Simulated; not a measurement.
**Run report: Na$_{3}$MoF$_{6}$, single-point calculation**

The run: single-point calculation of Na$_{3}$MoF$_{6}$ (Fm-3m, 10 atoms in the cell). Method and program: DFT PBE+U, scalar-relativistic, plane waves, PAW, Ueff = 4.38 eV on Mo d, spin-polarised.

The structure derives from a Materials Project entry. Figures and captions count atoms from 1; the log counts them from 0 in places.

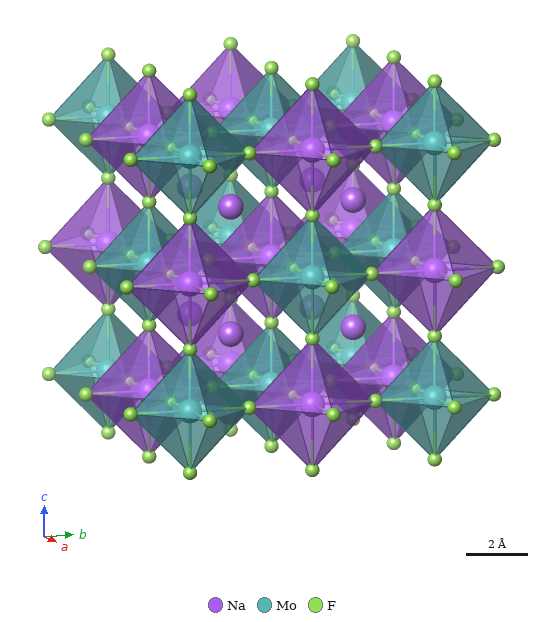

Figure 1. The structure as given in the input (polyhedral view of the cell 4 times as large as that of the calculation, set on its symmetry axes, seen slightly off an axis; polyhedra are completed across the faces of the cell). An atom can appear more than once, as a periodic image.

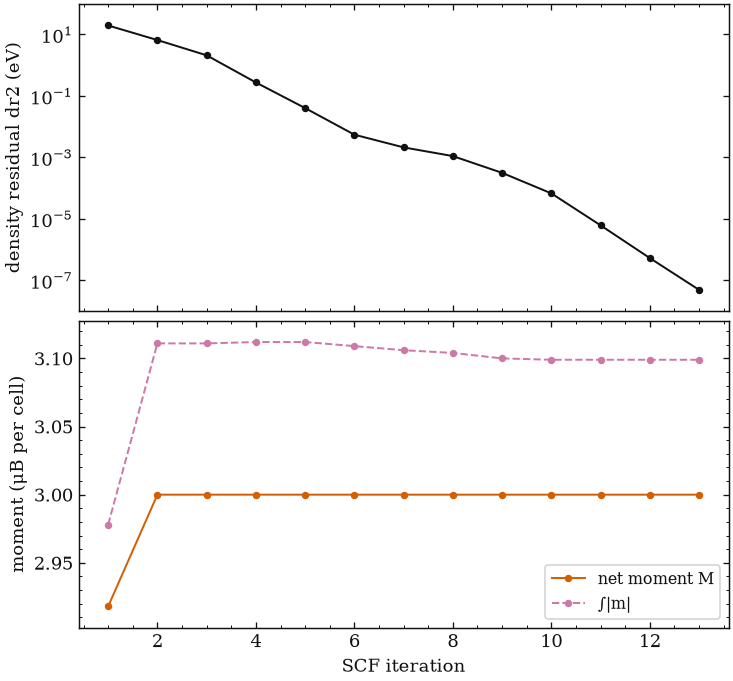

Figure 2. Convergence of the self-consistent field: density residual dr2 and magnetic moment against the SCF iteration. The residual falls at every step. The net moment stays at 3.0 μB per cell.

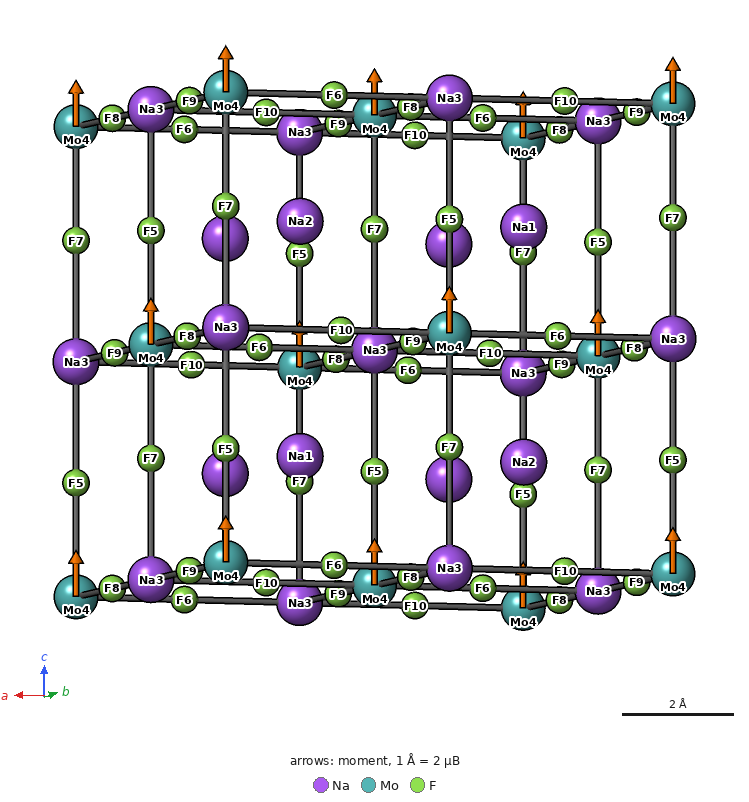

Figure 3. Magnetic moments of the sites as orange arrows (ball-and-stick view of the cell 4 times as large as that of the calculation, set on its symmetry axes, seen at an oblique angle; atoms are numbered from 1 in the order of the input); small moments hardly show. The run is collinear, so the axis drawn is arbitrary. Site moments: Mo4 (1.72 μB). They are counted near the atoms and needn't add up to the moment of the cell.

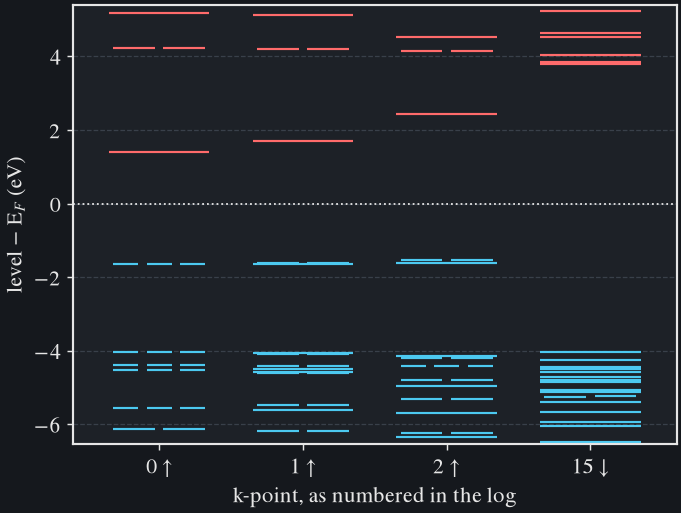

Figure 4. Kohn–Sham levels near the Fermi level (dotted) at the few k-points that the log prints; levels within 0.02 eV of each other stand side by side. Among these points the highest filled and lowest empty levels are 2.95 eV apart; the gap on the full mesh, 2.82 eV, has an edge at a point that isn't printed.

These pictures come from the run below.

Input
```yaml
crystal:
  lattice:
    - [0.0, 4.2490661705, 4.2490661705]
    - [4.2490661705, 0.0, 4.2490661705]
    - [4.2490661705, 4.2490661705, 0.0]
  atoms:
    - { symbol: Na, position: [0.25, 0.25, 0.25] }
    - { symbol: Na, position: [0.75, 0.75, 0.75] }
    - { symbol: Na, position: [0.5, 0.5, 0.5] }
    - { symbol: Mo, position: [0.0, 0.0, 0.0], spin: 1.0 }
    - { symbol: F, position: [0.242314, 0.242314, 0.757686] }
    - { symbol: F, position: [0.242314, 0.757686, 0.757686] }
    - { symbol: F, position: [0.757686, 0.757686, 0.242314] }
    - { symbol: F, position: [0.242314, 0.757686, 0.242314] }
    - { symbol: F, position: [0.757686, 0.242314, 0.757686] }
    - { symbol: F, position: [0.757686, 0.242314, 0.242314] }
magnetization:
  spin_polarized: true
basis:
  ecutwfc: 420
  fft_grid_basis: typed
kpoints:
  mp_grid: { grid: [6, 6, 6] }
hamiltonian:
  xc: pbe
  hubbard: { sites: [{ species: Mo, l: d, u_eff: 4.38 }] }
  pseudopotentials: { kind: paw }
scf:
  occupations: { method: gaussian, width: 0.05 }
output:
  forces: true
  stress: true
  eigenvalues: true
  bader: true
  write_density: true
  volumetric_format: npy
  populations: true
  elf: true
```

Launch command:
```bash
dft run input.yaml --threads 2 --pin off --max-ram 4096MiB --backend cpu --events-out ev --progress --plain --runs-dir out
```

What the program printed
```
Na: projections on atomic orbitals take those of the free atom [He] 2s2 2p6 3s1, of charge +0.00 (hamiltonian.pseudopotentials.projection_atoms); the dataset's partial waves leave at most 1.8e-8 of an orbital's norm unspanned inside its sphere
Mo: projections on atomic orbitals take those of the free atom [Ar 3d10] 4s2 4p6 4d5 5s1, of charge +0.00 (hamiltonian.pseudopotentials.projection_atoms); the dataset's partial waves leave at most 6.0e-6 of an orbital's norm unspanned inside its sphere
F: projections on atomic orbitals take those of the free atom [He] 2s2 2p5, of charge +0.00 (hamiltonian.pseudopotentials.projection_atoms); the dataset's partial waves leave at most 1.6e-8 of an orbital's norm unspanned inside its sphere
Engine: dft, x86_64-unknown-linux-gnu
Pseudopotentials: kind: paw
Pseudopotential: Na, paw, valence charge 9, recommended cutoff 420 eV (normal), Na.paw
Pseudopotential: Mo, paw, valence charge 14, recommended cutoff 420 eV (normal), Mo.paw
Pseudopotential: F, paw, valence charge 7, recommended cutoff 420 eV (normal), F.paw
Functional definition: PBE
  parameter kappa = 0.804
  parameter beta = 0.06672455060314922
  exchange = pbe_x(kappa = kappa, mu = beta*pi^2/3)
  correlation = pbe_c(beta = beta)
Crystal: 10 atoms, lattice volume = 153.430 Å³
Basis set: ecut = 420 eV, 2975 PW (Γ), exchange–correlation on 90×90×90 points (8 copies of the dense FFT grid, shifted against one another)
Bands: 52, of which v1, the nominal top of the filled ones, is band 42 counted from 1 (41 counted from 0)
Symmetry: 48 space group operations
Space group: Fm-3m (ITA 225), of the structure as read, at distance tolerance 5.4e-5 Å
Magnetic group: BNS 225.116 (UNI 1618), of the structure as read, at distance tolerance 5.4e-5 Å
k-points: 16 of 216
Non-local potential: Na, projectors of the file, l = 0: 3, l = 1: 2, l = 2: 1
Non-local potential: Mo, projectors of the file, l = 0: 3, l = 1: 2, l = 2: 2, l = 3: 1
Non-local potential: F, projectors of the file, l = 0: 2, l = 1: 2, l = 2: 1
PAW form: soft (Blöchl's): semilocal exchange-correlation on the pseudo side does not see the compensation charge
PAW one-centre angular grid: Na, 110 points (default); XC on 64 Gauss nodes
PAW one-centre angular grid: Mo, 590 points (default); XC on 64 Gauss nodes
PAW one-centre angular grid: F, 110 points (default); XC on 64 Gauss nodes
Initial density: superposition of atomic densities (chi_scale 0.1, normalization cell, long waves kept (reshape's long-wave potential 0.04 eV rms))
Starting moments: Σ|m| = 1 μB on 1 of 10 sites
Initial wavefunctions: pseudopotential atomic-orbital guess
Functional: x = pbe(κ = 0.804, μ = 0.2195149727645171), c = pbe(β = 0.06672455060314922)
SCF iter   1: F=—  HF=-14275.669941 eV  |F-HF|=—  |Δ(HF+E_count)|=         —  Δρ=7.30e-2 (↑7.30e-2 ↓6.93e-2)  dr2=1.96e1  dr2_m=1.04e0  M=2.918 μB ∫|m|=2.978 μB  β_m=1.00  ethr=3.10e-3  ⟨swp⟩=5.9  Hψ=5754  notcnv=0  defer=9
preconditioner: auto → Kerker (q_TF=auto, 2.463 Å⁻¹)  [metal: Δε(μ)=0.032 eV  Ē_g=8.374 eV  σ=0.050 eV  W_gap=0.33  n_scr=50 (ndim 8)  ℏωp=18.7 eV  f_vac=0.023  D(μ)=3.88/eV (n_scr^D=26)]
spin=Collinear: Kerker preconditioning applied to the charge; magnetization (m = ρ↑ − ρ↓) channel mixes plain (no charge-response kernel on spin).
SCF iter   2: F=—  HF=-14272.877623 eV  |F-HF|=—  |Δ(HF+E_count)|=    2.79e0  Δρ=3.55e-2 (↑3.55e-2 ↓3.32e-2)  dr2=6.59e0  dr2_m=3.96e-2  M=3.000 μB ∫|m|=3.111 μB  β_m=1.00  ethr=3.10e-3  ⟨swp⟩=2.5  Hψ=3298  notcnv=0  defer=160
preconditioner: auto → Resta (q_TF=auto, 2.463 Å⁻¹)  ε∞=5.0  [insulator: Δε(μ)=0.450 eV  Ē_g=9.386 eV  σ=0.050 eV  W_gap=1.00  n_scr=50 (ndim 8)  ℏωp=18.7 eV  f_vac=0.036  D(μ)=0.00/eV (n_scr^D=0)  ε∞_Penn≈5.0]
spin=Collinear: Resta preconditioning applied to the charge; magnetization (m = ρ↑ − ρ↓) channel mixes plain (no charge-response kernel on spin).
SCF iter   3: F=—  HF=-14271.480901 eV  |F-HF|=—  |Δ(HF+E_count)|=    1.40e0  Δρ=1.58e-2 (↑1.58e-2 ↓1.56e-2)  dr2=2.10e0  dr2_m=2.32e-3  M=3.000 μB ∫|m|=3.111 μB  β_m=1.00  ethr=3.10e-3  ⟨swp⟩=2.9  Hψ=3074  notcnv=0  defer=161
SCF iter   4: F=—  HF=-14270.984766 eV  |F-HF|=—  |Δ(HF+E_count)|=   4.96e-1  Δρ=7.88e-3 (↑7.85e-3 ↓7.88e-3)  dr2=2.75e-1  dr2_m=4.06e-5  M=3.000 μB ∫|m|=3.112 μB  β_m=1.00  ethr=2.53e-3  ⟨swp⟩=3.1  Hψ=3108  notcnv=0  defer=161
SCF iter   5: F=—  HF=-14271.056347 eV  |F-HF|=—  |Δ(HF+E_count)|=   7.16e-2  Δρ=3.00e-3 (↑3.00e-3 ↓2.97e-3)  dr2=4.04e-2  dr2_m=5.87e-5  M=3.000 μB ∫|m|=3.112 μB  β_m=1.00  ethr=3.32e-4  ⟨swp⟩=2.7  Hψ=3139  notcnv=0  defer=164
SCF iter   6: F=—  HF=-14271.150098 eV  |F-HF|=—  |Δ(HF+E_count)|=   9.38e-2  Δρ=1.57e-3 (↑1.57e-3 ↓1.56e-3)  dr2=5.51e-3  dr2_m=1.96e-5  M=3.000 μB ∫|m|=3.109 μB  β_m=1.00  ethr=4.87e-5  ⟨swp⟩=2.3  Hψ=2598  notcnv=0  defer=164
SCF iter   7: F=—  HF=-14271.201365 eV  |F-HF|=—  |Δ(HF+E_count)|=   5.13e-2  Δρ=7.79e-4 (↑7.41e-4 ↓7.79e-4)  dr2=2.13e-3  dr2_m=1.46e-5  M=3.000 μB ∫|m|=3.106 μB  β_m=0.30  ethr=6.64e-6  ⟨swp⟩=2.2  Hψ=3076  notcnv=0  defer=158
Mixer restart at iter 7: flushing history
spin-set hold released at iteration 7 (site moments contracting): the magnetisation degrees of freedom join the quasi-Newton model from the next iteration; the mixer history was flushed
SCF iter   8: F=—  HF=-14271.224900 eV  |F-HF|=—  |Δ(HF+E_count)|=   2.35e-2  Δρ=4.71e-4 (↑4.55e-4 ↓4.71e-4)  dr2=1.11e-3  dr2_m=1.95e-5  M=3.000 μB ∫|m|=3.104 μB  β_m=0.65  ethr=2.56e-6  ⟨swp⟩=2.7  Hψ=2341  notcnv=0  defer=154
SCF iter   9: F=—  HF=-14271.249113 eV  |F-HF|=—  |Δ(HF+E_count)|=   2.42e-2  Δρ=1.87e-4 (↑1.87e-4 ↓1.75e-4)  dr2=3.16e-4  dr2_m=9.84e-6  M=3.000 μB ∫|m|=3.100 μB  β_m=0.71  ethr=1.33e-6  ⟨swp⟩=2.0  Hψ=2888  notcnv=0  defer=154
SCF iter  10: F=—  HF=-14271.249062 eV  |F-HF|=—  |Δ(HF+E_count)|=   5.08e-5  Δρ=1.40e-4 (↑1.40e-4 ↓1.33e-4)  dr2=6.80e-5  dr2_m=1.57e-6  M=3.000 μB ∫|m|=3.099 μB  β_m=0.68  ethr=3.81e-7  ⟨swp⟩=2.1  Hψ=2236  notcnv=0  defer=152
SCF iter  11: F=—  HF=-14271.249054 eV  |F-HF|=—  |Δ(HF+E_count)|=   8.57e-6  Δρ=3.27e-5 (↑3.27e-5 ↓3.08e-5)  dr2=6.21e-6  dr2_m=1.43e-7  M=3.000 μB ∫|m|=3.099 μB  β_m=0.78  ethr=8.19e-8  ⟨swp⟩=2.0  Hψ=2450  notcnv=0  defer=152
SCF iter  12: F=—  HF=-14271.249055 eV  |F-HF|=—  |Δ(HF+E_count)|=   1.11e-6  Δρ=8.69e-6 (↑7.87e-6 ↓8.69e-6)  dr2=5.35e-7  dr2_m=6.84e-9  M=3.000 μB ∫|m|=3.099 μB  β_m=0.89  ethr=7.48e-9  ⟨swp⟩=2.1  Hψ=2666  notcnv=0  defer=152
SCF iter  13: F=-14271.249055 eV  HF=-14271.249055 eV  |F-HF|=6.40e-9  |Δ(HF+E_count)|=   2.22e-7  Δρ=3.21e-6 (↑3.21e-6 ↓3.09e-6)  dr2=4.95e-8  dr2_m=1.28e-10  M=3.000 μB ∫|m|=3.099 μB  ethr=1.20e-10  ⟨swp⟩=9.5  Hψ=7862  notcnv=0
SCF 1 converged in 13 iterations: F = -14271.249055 eV  dr2 = 4.95e-8
  greatest PAW one-centre occupation: 0.999 electrons in one spin orbital (limit 2), on the Na atom at site 2 (counted from 0), in its partial waves of l = 0
SCF converged after 13 iterations
Magnetization: 3.0000 μB (43.0000 up, 40.0000 down)
Absolute magnetization: 3.1072 μB (∫|ρ↑−ρ↓|, with the PAW one-centre terms)
Spin contamination: 0.0074 ħ² per cell (⟨S²⟩ above its minimum at these occupations)
Per-site moments (μB) at R_I (Å): [(0.0008612986273066198, 1.2396670224604338), (0.0008612986273066768, 1.2396670224604334), (-0.0007345926093207865, 0.9033130137994568), (1.7223599153825684, 0.849426781531793), (0.02775448319666516, 0.849426781531793), (0.02775448319666496, 0.8494267815317932), (0.02775448319666511, 0.8494267815317932), (0.027754483196665177, 0.849426781531793), (0.027754483196665073, 0.8494267815317932), (0.02775448319666505, 0.849426781531793)]
Free energy (F): -14271.249055 eV
Harris-Foulkes:  -14271.249055 eV  (|F-HF|=6.40e-9)
Internal energy: -14271.249055 eV  (E = F + TS)
E sigma→0 (E₀):  -14271.249055 eV
Fermi energy:    4.794974 eV
--- Per-component energies (eV) ---
  E_band       = -1150.512676
  E_kinetic    = 2041.943647
  E_local      = -9076.226985  (includes V_loc(G=0)·N_el)
  E_nonlocal   = 930.865925
  E_hartree    = 3305.454525
  E_xc         = -779.500459
  E_vxc        = -992.834415  (∫ρ·V_xc dr)
  E_hubbard    = 2.155059  (on-site DFT+U / exact-exchange correction)
  E_vhub       = -4.791652  (the Hubbard potential's part of the band-sum identity)
  E_paw        = -5194.659373  (= ΣΔE_a)
  E_vpaw       = -660.391172  (= ΣTr[D̂ρ^β])
  E_aug_tail   = 0.012176  (compensation charges beyond the density's cutoff)
  E_ewald      = -5501.293570
  E_smearing   = -0.000000  (= −TS)
  E_closure    = -0.000000  (closes the sum)
  Σ components = -14271.249055   (vs F -14271.249055, Δ=0.00e0)
--- Forces (eV/Å), atoms counted from 1 ---
  atom   1  Na    -0.00000000     0.00000000    -0.00000000
  atom   2  Na    -0.00000000     0.00000000    -0.00000000
  atom   3  Na     0.00000000    -0.00000000    -0.00000000
  atom   4  Mo    -0.00000000     0.00000000    -0.00000000
  atom   5  F     -0.00000000     0.00000000     0.02953743
  atom   6  F     -0.02953743    -0.00000000     0.00000000
  atom   7  F     -0.00000000     0.00000000    -0.02953743
  atom   8  F      0.00000000     0.02953743     0.00000000
  atom   9  F      0.00000000    -0.02953743     0.00000000
  atom  10  F      0.02953743     0.00000000    -0.00000000
  max |Σ_I F_I| component: 1.00e-17 eV/Å
--- Stress (GPa, compression-positive) ---
        0.449779      -0.000000       0.000000
       -0.000000       0.449779      -0.000000
        0.000000      -0.000000       0.449779
  P = ⅓ Tr σ = 0.4498 GPa (4.498 kbar)
--- Band table (eV; the first three rows and the last of 32) ---
  k-point 0 ↑: bands = ["-57.5446", "-48.0405", "-48.0403", "-45.3785", "-31.7710", "-31.7710", "-31.7710", "-19.9456", "-19.9456", "-19.9456", "-19.9412", "-19.9412", "-19.9412", "-18.9038", "-18.6026", "-18.6026", "-18.6026", "-18.5586", "-18.5586", "-17.1564", "-17.1564", "-17.1564", "-2.0386", "-2.0386", "-2.0386", "-1.8881", "-1.3383", "-1.3383", "-0.7646", "-0.7646", "-0.7646", "0.2823", "0.2823", "0.2823", "0.4033", "0.4033", "0.4033", "0.7745", "0.7745", "0.7745", "3.1496", "3.1496", "3.1496", "6.2055", "9.0140", "9.0140", "9.9705", "12.5655", "12.5655", "12.5655", "13.1568", "13.1568"]
  k-point 1 ↑: bands = ["-57.5446", "-48.0409", "-48.0405", "-45.3785", "-31.7711", "-31.7710", "-31.7710", "-19.9462", "-19.9455", "-19.9455", "-19.9431", "-19.9417", "-19.9417", "-18.9085", "-18.6561", "-18.6561", "-18.5865", "-18.4990", "-18.4990", "-17.1664", "-17.1613", "-17.1613", "-2.0165", "-1.9861", "-1.9861", "-1.8008", "-1.3826", "-1.3826", "-0.8039", "-0.6736", "-0.6736", "0.2002", "0.2002", "0.2281", "0.3106", "0.3848", "0.3848", "0.7218", "0.7218", "0.7435", "3.1606", "3.1860", "3.1860", "6.4879", "8.9909", "8.9909", "9.9229", "11.7965", "12.2907", "12.2907", "13.1333", "13.1333"]
  k-point 2 ↑: bands = ["-57.5446", "-48.0419", "-48.0404", "-45.3785", "-31.7711", "-31.7710", "-31.7710", "-19.9479", "-19.9463", "-19.9452", "-19.9452", "-19.9429", "-19.9429", "-18.9164", "-18.7043", "-18.7043", "-18.5551", "-18.4384", "-18.4384", "-17.1867", "-17.1714", "-17.1714", "-1.9778", "-1.8752", "-1.8752", "-1.5570", "-1.4330", "-1.4330", "-0.9017", "-0.5177", "-0.5177", "-0.1471", "0.0137", "0.0137", "0.3806", "0.3806", "0.3839", "0.5936", "0.5936", "0.6647", "3.1767", "3.2536", "3.2536", "7.2359", "8.9467", "8.9467", "9.3254", "11.6794", "12.1020", "12.1020", "12.6313", "12.6313"]
  k-point 15 ↓: bands = ["-55.7630", "-48.0397", "-48.0387", "-45.3789", "-29.8249", "-29.8248", "-29.8248", "-19.9546", "-19.9504", "-19.9470", "-19.9427", "-19.9405", "-19.9403", "-18.7790", "-18.5910", "-18.5796", "-18.5496", "-18.5445", "-18.3963", "-17.1714", "-17.1493", "-17.1493", "-1.6687", "-1.2466", "-1.1503", "-0.8706", "-0.6074", "-0.4477", "-0.4354", "-0.3345", "-0.2731", "-0.0588", "-0.0068", "0.0914", "0.2139", "0.3026", "0.3279", "0.3502", "0.5402", "0.7608", "8.5770", "8.6276", "8.6580", "8.8481", "9.3229", "9.4241", "10.0173", "10.2610", "10.8082", "11.9386", "13.4142", "14.1983"]
Occupation matrices written to [file]
--- Löwdin populations: 10 sites ---
  site symbol       q [e]    m [muB]
     0     Na      8.1774     0.0067
     1     Na      8.1774     0.0067
     2     Na      8.2127    -0.0009
     3     Mo     12.4590     2.7678
     4      F      7.6161     0.0286
     5      F      7.6161     0.0286
     6      F      7.6161     0.0286
     7      F      7.6161     0.0286
     8      F      7.6161     0.0286
     9      F      7.6161     0.0286
  spilling = 0.003335 (of n_electrons = 83.000000)
--- Bader charges: 10 sites ---
  site symbol  charge [e]  shift [e]    m [muB]
     0     Na      0.9369     0.0000     0.0010
     1     Na      0.9369     0.0000     0.0010
     2     Na      0.8899     0.0005    -0.0008
     3     Mo      2.0938     0.0008     2.6239
     4      F     -0.8096     0.0000     0.0625
     5      F     -0.8096     0.0000     0.0625
     6      F     -0.8096     0.0000     0.0625
     7      F     -0.8096     0.0000     0.0625
     8      F     -0.8096     0.0000     0.0625
     9      F     -0.8096     0.0000     0.0625
  estimated error of the sums over rays = 1.3e-4 e
```

Key numbers

| quantity | value |
| --- | --- |
| outcome | converged |
| space group (tolerance 0.01 Å) | Fm-3m (225) |
| electrons treated | 83 |
| free energy | −14271.2491 eV |
| Fermi energy | 4.795 eV |
| gap on the k-point mesh | 2.82 eV |
| net moment of the cell | 3.00 μB |
| integrated absolute moment | 3.11 μB |
| pressure | 0.45 GPa |
| largest force (length of the vector) | 0.030 eV/Å |
| hardware | 2 threads of Intel Xeon @ 2.70GHz, 189 GiB of memory available, shared host |
| wall time | 42 s (CPU time 80 s) |
| peak memory | 0.65 GiB |
